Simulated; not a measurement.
Input file:

```
crystal:
  lattice:
    - [-2.5862423458, 2.5862423458, 5.8845055891]
    - [2.5862423458, -2.5862423458, 5.8845055891]
    - [2.5862423458, 2.5862423458, -5.8845055891]
  atoms:
    - { symbol: V, position: [0.25, 0.75, 0.5] }
    - { symbol: V, position: [0.5, 0.5, 0.0] }
    - { symbol: Bi, position: [0.75, 0.25, 0.5] }
    - { symbol: Bi, position: [0.0, 0.0, 0.0] }
    - { symbol: O, position: [0.5771164384, 0.9677118026, 0.888441173] }
    - { symbol: O, position: [0.7177118026, 0.3292706296, 0.8905953642] }
    - { symbol: O, position: [0.0792706296, 0.6886752654, 0.111558827] }
    - { symbol: O, position: [0.4386752654, 0.8271164384, 0.1094046358] }
    - { symbol: O, position: [0.1728835616, 0.2822881974, 0.611558827] }
    - { symbol: O, position: [0.0322881974, 0.9207293704, 0.6094046358] }
    - { symbol: O, position: [0.6707293704, 0.5613247346, 0.388441173] }
    - { symbol: O, position: [0.3113247346, 0.4228835616, 0.3905953642] }
basis:
  ecutwfc: 420
kpoints:
  mp_grid: { grid: [8, 8, 8] }
hamiltonian:
  xc: pbe
  hubbard: { sites: [{ species: V, l: d, u_eff: 3.25 }] }
scf:
  occupations: { method: fixed }
output:
  forces: true
  stress: true
  eigenvalues: true
  write_density: true
  write_potential: true
  elf: true
  volumetric_format: npy
relax:
  adjacent_minimum: "off"
  f_tol: 0.001
  max_steps: 60
  cell: { stress_tol: 0.01 }
```

Run with:

```sh
dft run input.yaml --threads 8 --pin off --max-ram 22528MiB --backend cpu --events-out ev --progress --plain --runs-dir out
```

Below, planes, directions and counts refer to the conventional cell (a = 5.17 Å, b = 5.17 Å, c = 11.77 Å, α = 90.00°, β = 90.00°, γ = 90.00°).

The fields are those of the run's last geometry, not of the input's.

Space group I4₁/a; computed without spin polarisation; Hubbard U of 3.25 eV on V d only.

Theory: DFT PBE+U, scalar-relativistic, plane waves, PAW.

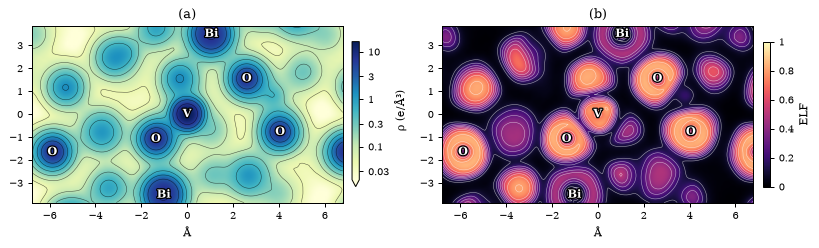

VBiO₄. (a) valence electron density; (b) ELF on the (111) plane of the conventional cell.

Core electrons are frozen (PAW), and the valence fields are smoothed inside the atomic spheres.

### Describe what can be read from this map.

- The section cuts through V, Bi and O sites.
- Atoms just off the plane (V, 0.9 Å away, Bi, 0.9 Å away and O, 0.7 Å away) can leave unmarked features too.
- V–O (1.74 Å): the density is about 1.3 e/Å³ at the midpoint; the ELF peaks at about 0.80 in the valence shell of O, 0.5 Å from its nucleus, and is about 0.30 at the midpoint (no localised pair shows between them).
- Bi–O (2.45 Å): ρ at the midpoint is about 0.36 e/Å³; the ELF is about 0.20 at the midpoint; no localised pair shows between them.
- Bi–O (2.51 Å): ρ is about 0.32 e/Å³ halfway; the ELF is about 0.15 at the midpoint (no shared electron pair shows on this line).
- Between the atoms the lowest density in this plane is 0.02 e/Å³.
- The features right at V and Bi lie inside the PAW spheres, where the map follows smoothed inner orbitals and isn't to be read closely.

### Metal or insulator at this level of theory?

It is gapped, with a Kohn–Sham gap of 2.3 eV on the k-point mesh, an upper bound to the gap of this method.

The PBE+U cell relaxation behind this (12 atoms in its input) needed 15 s (wall time) on 8 threads (processor not recorded). The program was a development build.
